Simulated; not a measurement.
# Single-point calculation, with input and output: Au

System: Au (Cmcm, 2 atoms in the cell).
Method: DFT PBE, scalar-relativistic, plane waves, PAW, no spin polarisation.

The structure derives from a Materials Project entry. It belongs to a series of runs on one base structure; here: the database's cell and atoms. Figures and captions count atoms from 1; the log counts them from 0 in places.

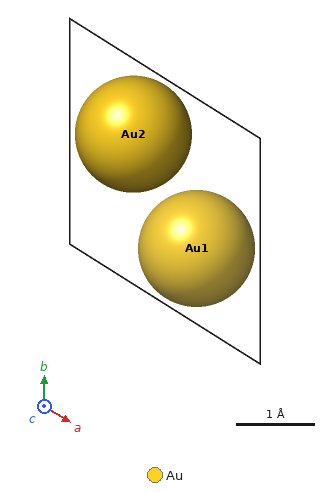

Fig. 1: The input geometry (spheres-only view of the cell of the calculation, along the c axis; atoms are numbered from 1 in the order of the input).

## Input file
```yaml
crystal:
  lattice:
    - [1.411309965, -2.555933025, 0.0]
    - [1.411309965, 2.555933025, 0.0]
    - [0.0, 0.0, 4.89316961]
  atoms:
    - { symbol: Au, position: [0.66532797, 0.33467203, 0.25] }
    - { symbol: Au, position: [0.33467203, 0.66532797, 0.75] }
basis:
  ecutwfc: 420
kpoints:
  mp_grid: { grid: [16, 16, 10] }
hamiltonian:
  xc: pbe
scf:
  occupations: { method: gaussian, width: 0.1 }
output:
  forces: true
  stress: true
  eigenvalues: true
  populations: true
  write_density: true
  write_potential: true
  elf: true
  volumetric_format: npy
```

Hardware: 1 thread of Intel Xeon @ 2.70GHz, 189 GiB of memory available, shared host.

Launched with:
```bash
dft run input.yaml --threads 1 --pin off --max-ram 2560MiB --backend cpu --events-out ev --progress --plain --runs-dir out
```

## Log
```
Engine: dft, x86_64-unknown-linux-gnu
Pseudopotentials: kind: paw
Pseudopotential: Au, paw, valence charge 19, recommended cutoff 420 eV (normal), Au.paw
Functional definition: PBE
  parameter kappa = 0.804
  parameter beta = 0.06672455060314922
  exchange = pbe_x(kappa = kappa, mu = beta*pi^2/3)
  correlation = pbe_c(beta = beta)
Crystal: 2 atoms, lattice volume = 35.301 Å³
Basis set: ecut = 420 eV, 693 PW (Γ), exchange–correlation on 40×40×72 points (8 copies of the dense FFT grid, shifted against one another)
Bands: 23, of which v1, the nominal top of the filled ones, is band 19 counted from 1 (18 counted from 0)
Symmetry: 8 space group operations
Space group: Cmcm (ITA 63), of the structure as read, at distance tolerance 3.3e-5 Å
k-points: 438 of 2560
Non-local potential: Au, projectors of the file, l = 0: 3, l = 1: 2, l = 2: 2, l = 3: 1
PAW form: soft (Blöchl's): semilocal exchange-correlation on the pseudo side does not see the compensation charge
PAW one-centre angular grid: Au, 590 points (default); XC on 64 Gauss nodes
Initial density: superposition of atomic densities (neutral atoms: chi_scale 0, normalization atom), corrected by the library's trained network
Initial wavefunctions: pseudopotential atomic-orbital guess
Functional: x = pbe(κ = 0.804, μ = 0.2195149727645171), c = pbe(β = 0.06672455060314922)
SCF iter   1: F=—  HF=-26298.629542 eV  |F-HF|=—  |Δ(HF+E_count)|=         —  Δρ=2.10e-3  dr2=4.00e-4  ethr=1.77e-3  ⟨swp⟩=4.5  Hψ=37454  notcnv=0
preconditioner: auto → Kerker (q_TF=auto, 2.762 Å⁻¹)  [metal: Δε(μ)=0.005 eV  Ē_g=10.748 eV  σ=0.100 eV  W_gap=0.03  n_scr=10 (ndim 8)  ℏωp=29.3 eV  f_vac=0.000  D(μ)=0.51/eV (n_scr^D=2)]
SCF iter   2: F=—  HF=-26298.631030 eV  |F-HF|=—  |Δ(HF+E_count)|=   1.49e-3  Δρ=1.22e-3  dr2=1.47e-4  ethr=1.05e-6  ⟨swp⟩=2.7  Hψ=22396  notcnv=0
SCF iter   3: F=—  HF=-26298.631316 eV  |F-HF|=—  |Δ(HF+E_count)|=   2.86e-4  Δρ=8.90e-5  dr2=9.37e-7  ethr=3.87e-7  ⟨swp⟩=2.0  Hψ=14811  notcnv=0
SCF iter   4: F=—  HF=-26298.631311 eV  |F-HF|=—  |Δ(HF+E_count)|=   5.06e-6  Δρ=1.97e-5  dr2=7.07e-8  ethr=2.47e-9  ⟨swp⟩=2.2  Hψ=14621  notcnv=0
iter 5 did not close the SCF: its close was put off for the readings that it lacked (scf_convergence_deferred on its scf_iter line)
SCF iter   5: F=-26298.631311 eV  HF=-26298.631311 eV  |F-HF|=4.95e-10  |Δ(HF+E_count)|=   3.63e-8  Δρ=4.22e-6  dr2=4.46e-9  ethr=1.86e-10  ⟨swp⟩=2.6  Hψ=14377  notcnv=0
SCF iter   6: F=-26298.631311 eV  HF=-26298.631311 eV  |F-HF|=5.82e-11  |Δ(HF+E_count)|=  9.17e-10  Δρ=7.22e-7  dr2=1.18e-10  ethr=1.17e-11  ⟨swp⟩=4.8  Hψ=53115  notcnv=0
SCF 1 converged in 6 iterations: F = -26298.631311 eV  dr2 = 1.18e-10
  greatest PAW one-centre occupation: 1.000 electrons in one spin orbital (limit 2), on the Au atom at site 1 (counted from 0), in its partial waves of l = 0
```

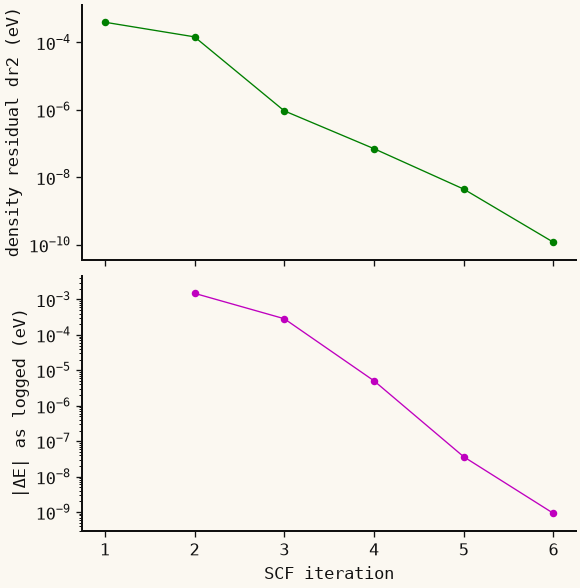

Fig. 2: Convergence of the self-consistent field: density residual dr2 and size of the energy change against the SCF iteration. The residual falls at every step.

```
SCF converged after 6 iterations
Free energy (F): -26298.631311 eV
Harris-Foulkes:  -26298.631311 eV  (|F-HF|=5.82e-11)
Internal energy: -26298.628725 eV  (E = F + TS)
E sigma→0 (E₀):  -26298.630018 eV
Entropy (-TS):   -0.002586 eV (-1.293 meV/atom)
Fermi energy:    19.670018 eV
--- Per-component energies (eV) ---
  E_band       = -444.191011
  E_kinetic    = 1209.089437
  E_local      = -3516.848050  (includes V_loc(G=0)·N_el)
  E_nonlocal   = 148.613443
  E_hartree    = 1494.115264
  E_xc         = -455.762201
  E_vxc        = -550.123941  (∫ρ·V_xc dr)
  E_paw        = -19413.479250  (= ΣΔE_a)
  E_vpaw       = -723.155125  (= ΣTr[D̂ρ^β])
  E_aug_tail   = 0.002844  (compensation charges beyond the density's cutoff)
  E_ewald      = -5764.360211
  E_smearing   = -0.002586  (= −TS)
  E_closure    = -0.000000  (closes the sum)
  Σ components = -26298.631311   (vs F -26298.631311, Δ=0.00e0)
--- Forces (eV/Å), atoms counted from 1 ---
  atom   1  Au     0.00000000     0.01513276     0.00000000
  atom   2  Au     0.00000000    -0.01513276    -0.00000000
  max |Σ_I F_I| component: 0.00e0 eV/Å
--- Stress (GPa, compression-positive) ---
        4.531344       0.000000      -0.000000
        0.000000       2.805155       0.000000
       -0.000000       0.000000       2.136125
  P = ⅓ Tr σ = 3.1575 GPa (31.575 kbar)
--- Band table (eV; the first three rows and the last of 438) ---
  k-point 0: bands = ["-85.6368", "-85.6289", "-37.1620", "-37.0276", "-37.0160", "-37.0051", "-36.9948", "-36.9924", "10.1824", "12.5566", "14.9308", "14.9873", "15.3223", "15.5657", "15.8178", "16.1954", "16.3604", "17.4914", "17.5625", "18.6282", "22.0889", "34.1913", "35.1556"]
  k-point 1: bands = ["-85.6366", "-85.6291", "-37.1580", "-37.0270", "-37.0154", "-37.0057", "-36.9989", "-36.9930", "10.2614", "12.5508", "14.9149", "14.9752", "15.2994", "15.5436", "15.7954", "16.2483", "16.4199", "17.4769", "17.5522", "18.0739", "22.7989", "33.9699", "35.3032"]
  k-point 2: bands = ["-85.6361", "-85.6296", "-37.1462", "-37.0255", "-37.0144", "-37.0103", "-37.0073", "-36.9946", "10.4930", "12.5198", "14.8750", "14.9510", "15.2375", "15.5003", "15.7351", "16.3892", "16.5714", "17.0531", "17.4294", "17.5166", "24.2972", "33.5424", "35.3063"]
  k-point 437: bands = ["-85.6262", "-85.6262", "-37.1707", "-37.1707", "-37.0501", "-37.0501", "-37.0445", "-37.0445", "12.8999", "12.8999", "13.9327", "13.9327", "16.5096", "16.5096", "17.3151", "17.3151", "17.9023", "17.9023", "19.9731", "19.9731", "23.1617", "23.1617", "32.3245"]
--- Löwdin populations: 2 sites ---
  site symbol       q [e]
     0     Au     18.8442
     1     Au     18.8442
  spilling = 0.008201 (of n_electrons = 38.000000)
```

## File populations.tsv
```
# site	symbol	l	j	q
# orbitals = lowdin
# n_electrons = 38.000000
# spilling = 0.008201
0	Au	0_5S	-	1.995132
0	Au	0_6S	-	1.097293
0	Au	1_5P	-	5.998682
0	Au	2_5D	-	9.753070
1	Au	0_5S	-	1.995132
1	Au	0_6S	-	1.097293
1	Au	1_5P	-	5.998682
1	Au	2_5D	-	9.753070
```

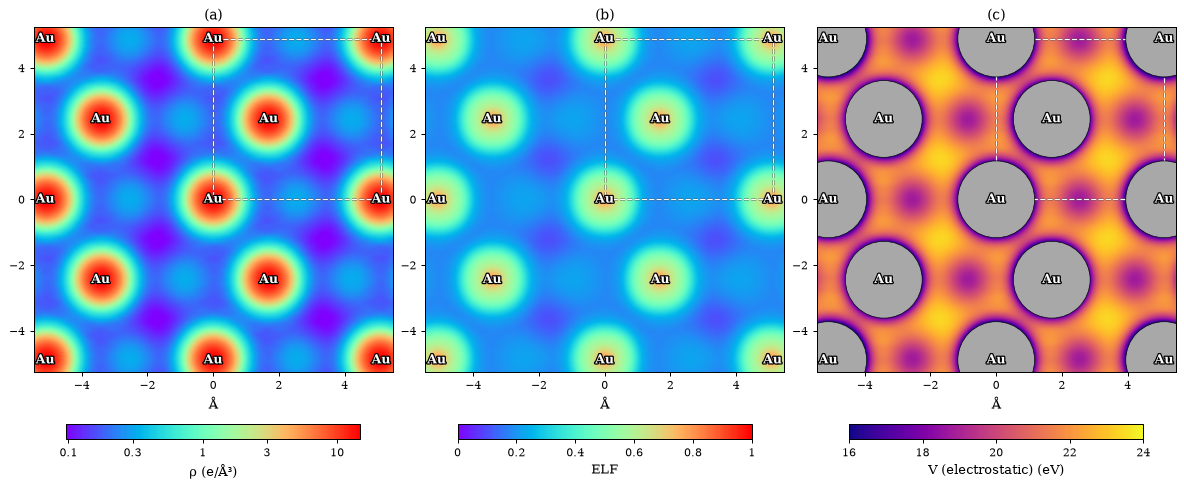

Fig. 3: (a) valence charge density (pseudo); (b) electron localisation function; (c) electrostatic potential energy of an electron on the (100) plane of the conventional cell. Grey discs, where drawn, cover atomic cores. Atoms in the plane: Au. Au–Au (2.97 Å): ρ is about 0.25 e/Å³ halfway; the ELF is about 0.20 at the midpoint; no shared electron pair. Away from the nuclei the density in this plane falls to 0.1 e/Å³ at its lowest. The strong features right at Au lie inside the PAW spheres (semicore, d or f shells) and say nothing about bonding. Outside the cores the potential energy rises away from the atoms and is highest about 2.0 Å from the nearest atoms; outside the discs it spans about 7 eV, and its zero is arbitrary. In a PAW calculation such maps are meaningful between the atoms, not at the nuclei.

## Key numbers

| quantity | value |
| --- | --- |
| outcome | converged |
| space group (tolerance 0.01 Å) | Cmcm (63) |
| electrons treated | 38 |
| free energy | −26298.6313 eV |
| Fermi energy | 19.670 eV |
| gap on the k-point mesh | none (metallic) |
| pressure | 3.16 GPa |
| largest force (length of the vector) | 0.015 eV/Å |
| wall time | 26 s |
| peak memory | 0.53 GiB |

Spin–orbit coupling is left out, which matters for Au.
